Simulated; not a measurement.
# Bands of HfTe₂ along high-symmetry lines

A single layer of HfTe₂ with a hexagonal cell, 3.6 Å from its lowest to its highest nuclei; a = 3.821 Å in the plane. These bands were calculated with the PBEsol functional and spin–orbit coupling (a plane-wave cutoff of 420 eV and 12 × 12 × 1 k-points). Zero is the Fermi level.

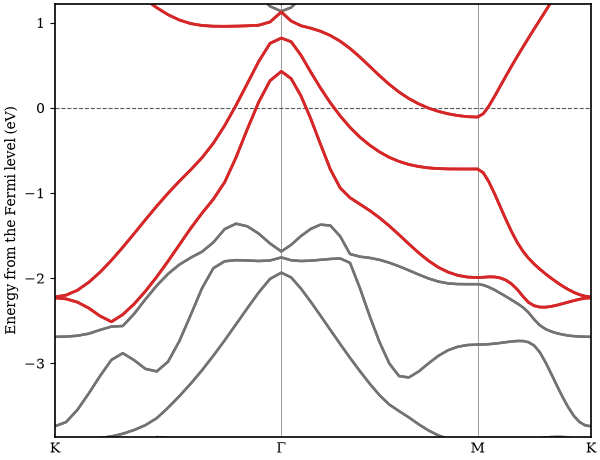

There is no gap: three bands pass through the Fermi level on the path, each holding both spins. The lowest of them runs from −2.51 eV between K and Γ (about 25 % of the way from K) to 0.43 eV at Γ. Another, higher up, runs from −2.22 eV at K to 0.82 eV at Γ.

Run time: 89 s on 4 threads of Arm Neoverse V2, shared host (SCF and bands, PBEsol, spin-orbit, HfTe2, 3 atoms, k-mesh 12×12×1, cutoff 420 eV).
